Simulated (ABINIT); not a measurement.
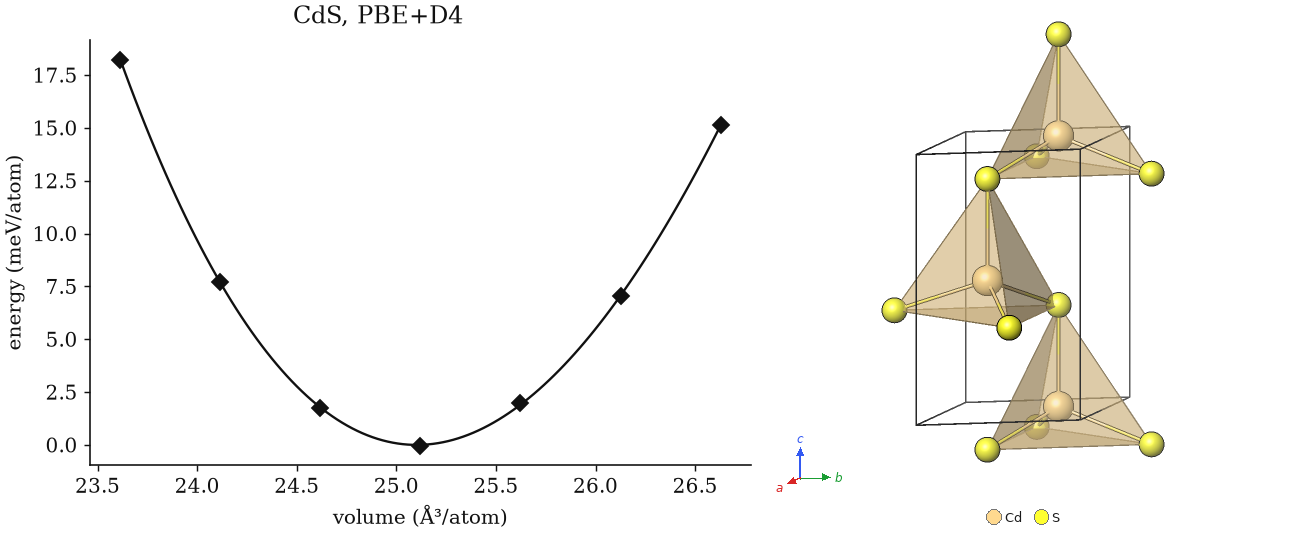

The figure shows the energy against volume for CdS, space group P6_3mc (No. 186). The conventional cell is drawn beside the plot.

Cell as given: a = 4.150 Å, b = 4.150 Å, c = 6.737 Å, α = 90.00°, β = 90.00°, γ = 120.00°; 4 atoms.

Computed with ABINIT 10.8.3: plane-wave DFT, no spin polarisation; energies at scaled volumes of the given cell, shape and fractions fixed, counted from the fit's minimum, third-order Birch-Murnaghan fit. Level: PBE with D4.

k mesh 7×7×4; occupations Fermi–Dirac; smearing width 0.05 eV; potentials JTH PAW PBE v2.0; wave cutoff 598.7 eV; program settings ecut fine grid 1197.3 eV.

> Give the fitted equation-of-state parameters.

A third-order Birch–Murnaghan fit gives V0 = 25.10 Å³/atom, B0 = 58.7 GPa and B′ = 4.9.

Note: pressures at fixed basis lie under the slope of the energies; shape and atomic fractions are frozen while scaling, which makes layered, chain and framework solids too stiff.

The PBE+D4 equation of state behind this (4 atoms in its input) took 11 min of wall time on one thread of Arm Neoverse V1. The host was shared, so the time is rough.
